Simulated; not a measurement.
# C2H8B2: trial inputs and their diagnosis

Aim: try 4 inputs for C2H8B2 as typed, read how each ends, and find what has to change.

Computed with an electronic-structure code, Gaussian basis. Level: the settings change from run to run.

### 1 The relaxed structure

An earlier PBE0-D4 in a triple-zeta def2 set relaxation fixed the geometry.

SMILES `BB(C)C`, 12 atoms, charge 0, spin multiplicity 1.

Atoms are counted from 1 here; the program's logs count them from 0.

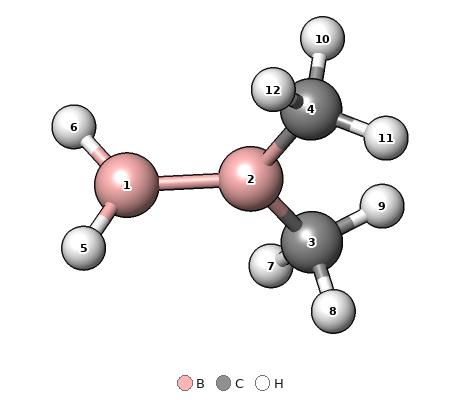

The geometry (boron pink, carbon grey, hydrogen white); atoms are numbered from 1 in the order of the file.

### 2 Input 1

The input, in.yaml:

```yaml
crystal:
  periodic: [false, false, false]
  atoms:
    - {symbol: B, position_ang: [-1.035467, 1.439191, -0.110260]}
    - {symbol: B, position_ang: [-0.070707, 0.102170, -0.005506]}
    - {symbol: C, position_ang: [0.380919, -0.465381, 1.391387]}
    - {symbol: C, position_ang: [0.425560, -0.643776, -1.299612]}
    - {symbol: H, position_ang: [-0.589800, 2.555139, -0.107185]}
    - {symbol: H, position_ang: [-2.231724, 1.363560, -0.194986]}
    - {symbol: H, position_ang: [-0.250829, -0.207289, 2.243579]}
    - {symbol: H, position_ang: [1.364628, -0.011206, 1.584390]}
    - {symbol: H, position_ang: [0.545675, -1.547194, 1.377600]}
    - {symbol: H, position_ang: [-0.300938, -1.454029, -1.463600]}
    - {symbol: H, position_ang: [1.395635, -1.131650, -1.163222]}
    - {symbol: H, position_ang: [0.443849, -0.054633, -2.218583]}
basis:
  gaussian: {orbitals: aug-pcseg-2, final_grid: {core_spheres: 20, valence_spheres: 16, degree: 47}}
hamiltonian: {xc: {name: B3LYP5}}
accuracy: high
scf: {lower_state_search: off}
output: {forces: true}
```

The run is started by

```bash
> dft run in.yaml --threads 2 --pin off --events-out ev --progress --plain --max-ram 4352MiB
```

What it wrote:

```text
Functional definition: B3LYP5
  name "B3LYP5"
  cite "Stephens, Devlin, Chabalowski & Frisch, J. Phys. Chem. 98, 11623 (1994) doi:10.1021/j100096a001"
  cite "Becke, Phys. Rev. A 38, 3098 (1988) doi:10.1103/PhysRevA.38.3098"
  cite "Lee, Yang & Parr, Phys. Rev. B 37, 785 (1988) doi:10.1103/PhysRevB.37.785"
  cite "Vosko, Wilk & Nusair, Can. J. Phys. 58, 1200 (1980) doi:10.1139/p80-159"
  parameter a0 = 0.2
  parameter ax = 0.72
  parameter ac = 0.81
  exchange = (1 - a0 - ax)*slater_x + ax*b88_x + a0*exact_x
  correlation = (1 - ac)*vwn5_c + ac*lyp_c
these checks for a lower state are left out or cut short: stability, starts, cluster_reference, orbital_swaps, neighbouring_geometries, increment
Error: with its integrals the run needs 5.03 GiB of memory, and 4.25 GiB are given
refused for memory
```

Wall time 0.15 s (2 threads of Arm Neoverse V2, shared host).

Diagnosis: Nothing was computed: the input was turned down at the start. The line that matters: «with its integrals the run needs 5.03 GiB of memory, and 4.25 GiB are given» The memory limit is under what the program plans for this job. It asks for 5.03 GiB, and 4.25 GiB are there. Remedy: raise the memory limit.

### 3 Input 2

The input, in.yaml:

```yaml
crystal:
  periodic: [false, false, false]
  atoms:
    - {symbol: B, position_ang: [-1.035467, 1.439191, -0.110260]}
    - {symbol: B, position_ang: [-0.070707, 0.102170, -0.005506]}
    - {symbol: C, position_ang: [0.380919, -0.465381, 1.391387]}
    - {symbol: C, position_ang: [0.425560, -0.643776, -1.299612]}
    - {symbol: H, position_ang: [-0.589800, 2.555139, -0.107185]}
    - {symbol: H, position_ang: [-2.231724, 1.363560, -0.194986]}
    - {symbol: H, position_ang: [-0.250829, -0.207289, 2.243579]}
    - {symbol: H, position_ang: [1.364628, -0.011206, 1.584390]}
    - {symbol: H, position_ang: [0.545675, -1.547194, 1.377600]}
    - {symbol: H, position_ang: [-0.300938, -1.454029, -1.463600]}
    - {symbol: H, position_ang: [1.395635, -1.131650, -1.163222]}
    - {symbol: H, position_ang: [0.443849, -0.054633, -2.218583]}
basis:
  gaussian: {orbitals: def2-TZVPD, final_grid: {core_spheres: 8, valence_spheres: 7, degree: 23}}
hamiltonian: {xc: {name: CCSD(T)}}
scf: {lower_state_search: off}
```

Same command.

What it wrote:

```text
Error: YAML parse error: error: line 18 column 19: hamiltonian.xc: no functional is named "CCSD(T)"; the names, which are not case-sensitive, are SVWN5, SPW92, PBE, PBE0, PBEsol, revPBE, revPBE0, RPBE, rPW86-PBE, HSE06, wPBEh, LC-wPBE, HISS, HF, BLYP, B3LYP, B3LYP5, BHLYP, CAM-B3LYP, r2SCAN, r2SCANh, r2SCAN0, r2SCAN50, B97, wB97, wB97X, wB97X-V, B97M-V, wB97M-V, B2PLYP, B2GP-PLYP, PBE0-DH, PBE-QIDH
  --> <input>:18:19
   |
16 | basis:
17 |   gaussian: {orbitals: def2-TZVPD, final_grid: {core_spheres: 8, valence_spheres: 7…
18 | hamiltonian: {xc: {name: CCSD(T)}}
   |                   ^ hamiltonian.xc: no functional is named "CCSD(T)"; the names, which are not case-sensitive, are SVWN5, SPW92, PBE, PBE0, PBEsol, revPBE, revPBE0, RPBE, rPW86-PBE, HSE06, wPBEh, LC-wPBE, HISS, HF, BLYP, B3LYP, B3LYP5, BHLYP, CAM-B3LYP, r2SCAN, r2SCANh, r2SCAN0, r2SCAN50, B97, wB97, wB97X, wB97X-V, B97M-V, wB97M-V, B2PLYP, B2GP-PLYP, PBE0-DH, PBE-QIDH
19 | scf: {lower_state_search: off}
   |
```

Wall time 0.05 s (2 threads of Arm Neoverse V2, shared host).

**Diagnosis.** The program refused the input. The method's name isn't one that the program takes here. To mend it, set xc to hf, put the coupled-cluster method under correlation, and drop any dispersion key.

### 4 Input 3

The input, in.yaml:

```yaml
crystal:
  periodic: [false, false, false]
  atoms:
    - {symbol: B, position_ang: [-1.035467, 1.439191, -0.110260]}
    - {symbol: B, position_ang: [-0.070707, 0.102170, -0.005506]}
    - {symbol: C, position_ang: [0.380919, -0.465381, 1.391387]}
    - {symbol: C, position_ang: [0.425560, -0.643776, -1.299612]}
    - {symbol: Xx, position_ang: [-0.589800, 2.555139, -0.107185]}
    - {symbol: H, position_ang: [-2.231724, 1.363560, -0.194986]}
    - {symbol: H, position_ang: [-0.250829, -0.207289, 2.243579]}
    - {symbol: H, position_ang: [1.364628, -0.011206, 1.584390]}
    - {symbol: H, position_ang: [0.545675, -1.547194, 1.377600]}
    - {symbol: H, position_ang: [-0.300938, -1.454029, -1.463600]}
    - {symbol: H, position_ang: [1.395635, -1.131650, -1.163222]}
    - {symbol: H, position_ang: [0.443849, -0.054633, -2.218583]}
basis:
  gaussian: {orbitals: pcseg-2, fitting: {mean_field: cc-pVTZ-jkfit}}
hamiltonian: {xc: {name: HF}}
correlation: {method: mp2}
accuracy: high
output: {forces: true}
```

The command is unchanged.

What it wrote:

```text
Error: YAML parse error: error: line 8 column 16: `Xx` is not an element symbol (H … Og, case-exact)
  --> <input>:8:16
   |
 6 |     - {symbol: C, position_ang: [0.380919, -0.465381, 1.391387]}
 7 |     - {symbol: C, position_ang: [0.425560, -0.643776, -1.299612]}
 8 |     - {symbol: Xx, position_ang: [-0.589800, 2.555139, -0.107185]}
   |                ^ `Xx` is not an element symbol (H … Og, case-exact)
 9 |     - {symbol: H, position_ang: [-2.231724, 1.363560, -0.194986]}
10 |     - {symbol: H, position_ang: [-0.250829, -0.207289, 2.243579]}
   |
```

Run time: 0.05 s. Hardware: 2 threads of Arm Neoverse V2, shared host.

**Diagnosis.** The program refused the input. An element symbol is wrong. Cure: correct the symbol.

### 5 Input 4

The input, in.yaml:

```yaml
crystal:
  periodic: [false, false, false]
  atoms:
    - {symbol: B, position_ang: [-2.278028, 3.166220, -0.242573]}
    - {symbol: B, position_ang: [-0.155556, 0.224773, -0.012113]}
    - {symbol: C, position_ang: [0.838022, -1.023838, 3.061052]}
    - {symbol: C, position_ang: [0.936232, -1.416308, -2.859147]}
    - {symbol: H, position_ang: [-1.297559, 5.621306, -0.235808]}
    - {symbol: H, position_ang: [-4.909794, 2.999832, -0.428969]}
    - {symbol: H, position_ang: [-0.551824, -0.456037, 4.935873]}
    - {symbol: H, position_ang: [3.002182, -0.024654, 3.485657]}
    - {symbol: H, position_ang: [1.200486, -3.403826, 3.030720]}
    - {symbol: H, position_ang: [-0.662063, -3.198863, -3.219920]}
    - {symbol: H, position_ang: [3.070397, -2.489630, -2.559088]}
    - {symbol: H, position_ang: [0.976469, -0.120193, -4.880883]}
basis:
  gaussian: {orbitals: def2-TZVPP}
hamiltonian: {xc: {name: B2GP-PLYP}}
```

The command is unchanged.

What it wrote, cut to the lines that bear on the results:

```text
Functional definition: B2GP-PLYP
  name "B2GP-PLYP"
  cite "Karton, Tarnopolsky, Lamère, Schatz & Martin, J. Phys. Chem. A 112, 12868 (2008) doi:10.1021/jp801805p"
  cite "Becke, Phys. Rev. A 38, 3098 (1988) doi:10.1103/PhysRevA.38.3098"
  cite "Lee, Yang & Parr, Phys. Rev. B 37, 785 (1988) doi:10.1103/PhysRevB.37.785"
[...]
1310 factors; integrals over basis functions are off by at most 1.1e-3 eV
[...]
mean field -3493.62043140 eV, -128.3881827931 hartree, gradient 6.9e-6 eV, S^2 0.000000; 8 other end points of the search recorded, 0 dependent functions left out; unrestricted orbitals would lower it
4 core orbitals not correlated: weight in the atoms' cores, before any rotation towards them, 1.000 or more for the frozen orbitals, at most 0.000 for the correlated occupied ones
reference -3493.62067377 eV, -128.3881916999 hartree; 11, 11 occupied and 221, 221 virtual orbitals, 1310 factors
second order -29.63614419 eV of doubles, -0.00000000 eV of singles
Total energy: -3504.28968568 eV, -128.7802706559 hartree
```

Run time: 16 s. Hardware: 2 threads of Arm Neoverse V2, shared host.

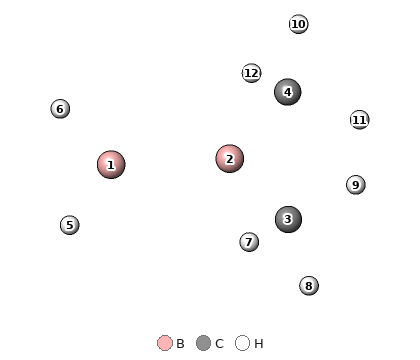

The geometry of this input.

Diagnosis: It ended without an error, which proves nothing about the input. The geometry is stretched to more than twice its size. The shortest distance is 2.40 Å (C4–H12), against 1.09 Å in the relaxed molecule. Its energy is no property of the relaxed molecule. To mend it, use the relaxed coordinates.

### 6 Summary

| input | level | ended | cause | time |
| --- | --- | --- | --- | --- |
| 1 | B3LYP5/aug-pcseg-2 | refused | the memory limit is under what the program plans for this job | 0.15 s |
| 2 | CCSD(T)/def2-TZVPD | refused | the method's name isn't one that the program takes here | 0.05 s |
| 3 | MP2/pcseg-2 | refused | an element symbol is wrong | 0.05 s |
| 4 | B2GP-PLYP/def2-TZVPP | converged | the geometry is stretched to more than twice its size | 16 s |

In words: 3 refused, 1 converged. A refusal costs next to no computing time. The dangerous case is the input that converges on a wrong geometry, charge, spin, basis or grid: often only a look at the input shows it.
